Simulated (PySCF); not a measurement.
# One shape, several levels: [H2PO2]− (SMILES O=[PH2][O-])

Wanted: a comparison of 6 runs (B3LYP/STO-3G, M06-2X/STO-3G, CCSDT/STO-3G, NEVPT2(2,2)/STO-3G, CISD/STO-3G, FCI/STO-3G) of [H2PO2]−. 

Program for the calculation: PySCF 2.14.0.

7 further runs of the same task are left out: 7 set aside as unsound or not needed.

## Step 1: The system as given

[H2PO2]− has 5 atoms, charge -1, and is taken as a singlet. As SMILES, `O=[PH2][O-]`. The P2–H5 distance was set to 1.694 Å, away from the relaxed value.

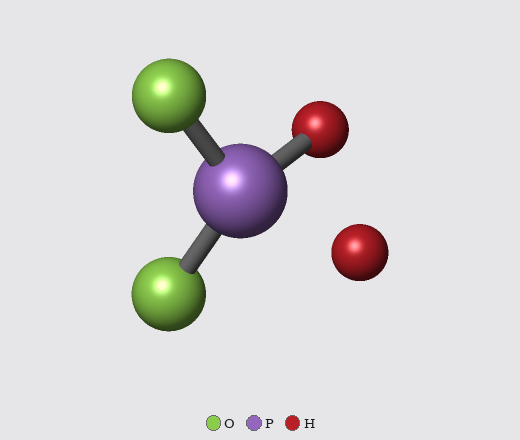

The structure, seen from a chosen angle (oxygen green, phosphorus purple, hydrogen red).

## Step 2: A single-point energy at B3LYP/STO-3G (run 1)

File run.py:

```python
from pyscf import gto, dft

mol = gto.Mole()
mol.atom = [
    ('O', (-0.655369, 0.195127, 1.495555)),
    ('P', (-0.061629, -0.252343, 0.217765)),
    ('O', (1.001511, -1.279073, 0.256055)),
    ('H', (-1.079089, -0.640723, -0.680575)),
    ('H', (0.452100, 1.085290, -0.686190)),
]
mol.verbose = 4
mol.basis = 'sto-3g'
mol.charge = -1
mol.max_memory = 1860
mol.build()

mf = dft.RKS(mol, xc='b3lyp')
mf.grids.level = 5
mf.conv_tol = 1e-10
mf.kernel()
if not mf.converged:
    mf = mf.newton().run(mf.mo_coeff, mf.mo_occ)

e_final = mf.e_tot
print('E(%s) = %.9f' % ('B3LYP', e_final))
```

Command:

```bash
$ OMP_NUM_THREADS=1 python run.py
```

Standard output:

```text
PySCF version 2.14.0

[INPUT] num. atoms = 5
[INPUT] num. electrons = 34
[INPUT] charge = -1
[INPUT] spin (= nelec alpha-beta = 2S) = 0
[INPUT] symmetry False subgroup None
[INPUT] Mole.unit = angstrom
[INPUT] Symbol           X                Y                Z      unit          X                Y                Z       unit  Magmom
[INPUT]  1 O     -0.655369000000   0.195127000000   1.495555000000 AA   -1.238467920530   0.368736589508   2.826189354224 Bohr   0.0
[INPUT]  2 P     -0.061629000000  -0.252343000000   0.217765000000 AA   -0.116461931331  -0.476859159451   0.411516209516 Bohr   0.0
[INPUT]  3 O      1.001511000000  -1.279073000000   0.256055000000 AA    1.892581500739  -2.417097663326   0.483873822826 Bohr   0.0
[INPUT]  4 H     -1.079089000000  -0.640723000000  -0.680575000000 AA   -2.039182674031  -1.210790991710  -1.286100357226 Bohr   0.0
[INPUT]  5 H      0.452100000000   1.085290000000  -0.686190000000 AA    0.854345180916   2.050900865729  -1.296711169415 Bohr   0.0

nuclear repulsion = 116.597229994568
number of shells = 13
number of NR pGTOs = 63
number of NR cGTOs = 21
basis = sto-3g
ecp = {}

******** <class 'pyscf.dft.rks.RKS'> ********
method = RKS
initial guess = minao
damping factor = 0
level_shift factor = 0
DIIS = <class 'pyscf.scf.diis.CDIIS'>
diis_start_cycle = 1
diis_space = 8
diis_damp = 0
SCF conv_tol = 1e-10
SCF conv_tol_grad = None
SCF max_cycles = 50
direct_scf = True
direct_scf_tol = 1e-13
XC library pyscf.dft.libxc version 7.0.0
    S. Lehtola, C. Steigemann, M. J.T. Oliveira, and M. A.L. Marques.,  SoftwareX 7, 1–5 (2018)
XC functionals = b3lyp
    P. J. Stephens, F. J. Devlin, C. F. Chabalowski, and M. J. Frisch.,  J. Phys. Chem. 98, 11623 (1994)
radial grids:
    Treutler-Ahlrichs [JCP 102, 346 (1995); DOI:10.1063/1.469408] (M4) radial grids

becke partition: Becke, JCP 88, 2547 (1988); DOI:10.1063/1.454033
pruning grids: <function nwchem_prune>
grids dens level: 5
symmetrized grids: False
atomic radii adjust function: <function treutler_atomic_radii_adjust>
small_rho_cutoff = 0
Set gradient conv threshold to 1e-05
Initial guess from minao.
tot grids = 176624
init E= -487.308349044348
  HOMO = -0.288604979555059  LUMO = 0.0754639412500681  gap/eV = 9.90682
cycle= 1 E= -486.342164430757  delta_E= 0.966  |g|= 0.897  |ddm|= 3.02
  HOMO = 0.453322324196579  LUMO = 0.520474273339257  gap/eV = 1.82730
cycle= 2 E= -485.047446012274  delta_E= 1.29  |g|= 2.05  |ddm|= 5.44
  HOMO = 0.213309880633199  LUMO = 0.48857682242838  gap/eV = 7.49040
cycle= 3 E= -486.706517377018  delta_E= -1.66  |g|= 0.0666  |ddm|= 4.13
  HOMO = 0.223160270943606  LUMO = 0.488801574792944  gap/eV = 7.22847
cycle= 4 E= -486.708021145081  delta_E= -0.0015  |g|= 0.0387  |ddm|= 0.239
  HOMO = 0.213142635619631  LUMO = 0.488323641582958  gap/eV = 7.48806
cycle= 5 E= -486.708847315322  delta_E= -0.000826  |g|= 0.00433  |ddm|= 0.101
  HOMO = 0.21341534941602  LUMO = 0.487667102622581  gap/eV = 7.46277
cycle= 6 E= -486.70885900393  delta_E= -1.17e-05  |g|= 0.00145  |ddm|= 0.0159
  HOMO = 0.213438849772879  LUMO = 0.487843656101862  gap/eV = 7.46694
cycle= 7 E= -486.708859535946  delta_E= -5.32e-07  |g|= 0.00109  |ddm|= 0.00399
  HOMO = 0.213441103482093  LUMO = 0.487890103233804  gap/eV = 7.46814
cycle= 8 E= -486.708859954233  delta_E= -4.18e-07  |g|= 2.78e-05  |ddm|= 0.0018
  HOMO = 0.213446256413747  LUMO = 0.487888722899456  gap/eV = 7.46796
cycle= 9 E= -486.708859954865  delta_E= -6.32e-10  |g|= 4.61e-06  |ddm|= 0.000126
  HOMO = 0.213446987873634  LUMO = 0.487888594752974  gap/eV = 7.46794
cycle= 10 E= -486.708859954876  delta_E= -1.11e-11  |g|= 3.45e-07  |ddm|= 1.03e-05
  HOMO = 0.213447111245365  LUMO = 0.487888519067052  gap/eV = 7.46793
Extra cycle  E= -486.708859954876  delta_E= 9.09e-13  |g|= 5.89e-07  |ddm|= 2.06e-06
converged SCF energy = -486.708859954876
E(B3LYP) = -486.708859955
```

It took 3.9 s on 1 thread of Arm Neoverse V1, shared host; peak memory 0.21 GiB.

## Step 3: The energy at M06-2X/STO-3G (run 2)

File run.py:

```python
from pyscf import gto, dft

mol = gto.M(
    atom=[
    ('O', (-0.655369, 0.195127, 1.495555)),
    ('P', (-0.061629, -0.252343, 0.217765)),
    ('O', (1.001511, -1.279073, 0.256055)),
    ('H', (-1.079089, -0.640723, -0.680575)),
    ('H', (0.452100, 1.085290, -0.686190)),
],
    verbose=3,
    basis='sto-3g',
    max_memory=1860,
    charge=-1,
)

mf = dft.RKS(mol, xc='m06-2x')
mf.conv_tol = 1e-10
mf.grids.level = 5
mf.kernel()
if not mf.converged:
    mf = mf.newton().run(mf.mo_coeff, mf.mo_occ)

etot = mf.e_tot
print('Final energy', etot)
```

Command:

```bash
$ OMP_NUM_THREADS=1 python run.py
```

Standard output:

```text
converged SCF energy = -486.709651647018
Final energy -486.70965164701823
```

Run time: 5.4 s. Hardware: 1 thread of Arm Neoverse V1, shared host; peak memory 0.21 GiB.

Runs 3 to 5 aren't shown in full; the table further down has their settings and results.

## Step 4: A single-point energy at FCI/STO-3G (run 6)

File calc.py:

```python
from pyscf import gto, mcscf
from pyscf import fci

mol = gto.Mole()
mol.atom = [
    ('O', (-0.655369, 0.195127, 1.495555)),
    ('P', (-0.061629, -0.252343, 0.217765)),
    ('O', (1.001511, -1.279073, 0.256055)),
    ('H', (-1.079089, -0.640723, -0.680575)),
    ('H', (0.452100, 1.085290, -0.686190)),
]
mol.verbose = 3
mol.charge = -1
mol.basis = 'sto-3g'
mol.max_memory = 1860
mol.build()

calc0 = mol.RHF()
calc0.conv_tol = 1e-10
calc0.kernel()
if not calc0.converged:
    calc0 = calc0.newton().run(calc0.mo_coeff, calc0.mo_occ)

cas = mcscf.CASCI(calc0, calc0.mo_coeff.shape[-1] - 7, (mol.nelec[0] - 7, mol.nelec[1] - 7))  # full CI above the frozen core
cas.fcisolver = fci.direct_spin0.FCI(mol)  # even spin states alone
cas.kernel()
print('<S^2> = %.4f' % cas.fcisolver.spin_square(cas.ci, cas.ncas, cas.nelecas)[0])
e_final = cas.e_tot
print(f'total energy: {e_final:.8f} hartree')
```

Command:

```bash
$ OMP_NUM_THREADS=1 python calc.py
```

Standard output:

```text
converged SCF energy = -485.375627450134
CASCI E = -485.531322734621  E(CI) = -75.6691642433910  S^2 = 0.0000000
<S^2> = 0.0000
total energy: -485.53132273 hartree
```

It took 27 s on 1 thread of Arm Neoverse V1, shared host; peak memory 0.34 GiB.

## Step 5: The series

```
run               level  integration grid  frozen core orbitals  energy (Eh)  HOMO energy (eV)  LUMO energy (eV)  HOMO–LUMO gap (eV)  wall time
  1        B3LYP/STO-3G                 5                     –  -486.708860              5.81             13.28                7.47      3.9 s
  2       M06-2X/STO-3G                 5                     –  -486.709652              3.80             14.46               10.66      5.4 s
  3        CCSDT/STO-3G                 –                     7  -485.531528              0.96             17.46               16.50        2 s
  4  NEVPT2(2,2)/STO-3G                 –                     –  -485.505536              0.96             17.46               16.50      1.1 s
  5         CISD/STO-3G                 –                     7  -485.512680              0.96             17.46               16.50     0.97 s
  6          FCI/STO-3G                 –                     7  -485.531323              0.96             17.46               16.50       27 s
```

## Step 6: Results

```
                                                    quantity          value
                                         run 6: total energy  -485.53132 Eh
                  run 6: HOMO energy (Hartree–Fock orbitals)        0.96 eV
                  run 6: LUMO energy (Hartree–Fock orbitals)       17.46 eV
run 6: HOMO–LUMO gap (to an unbound level, set by the basis)       16.50 eV
          run 6: correlation energy (7 core orbitals frozen)     -155.7 mEh
```

**Reading.** Against full CI in this basis: CCSDT -0.2 mEh; CISD +18.6 mEh. Totals of different functionals can't be ranked against each other. In runs 1, 2, 3, 4, 5, 6 the HOMO lies above zero, so the outermost electron may be held by the basis alone. In runs 1, 2, 3, 4, 5, 6 the basis is minimal, so the values are rough. All runs together took 41 s, the longest 27 s.
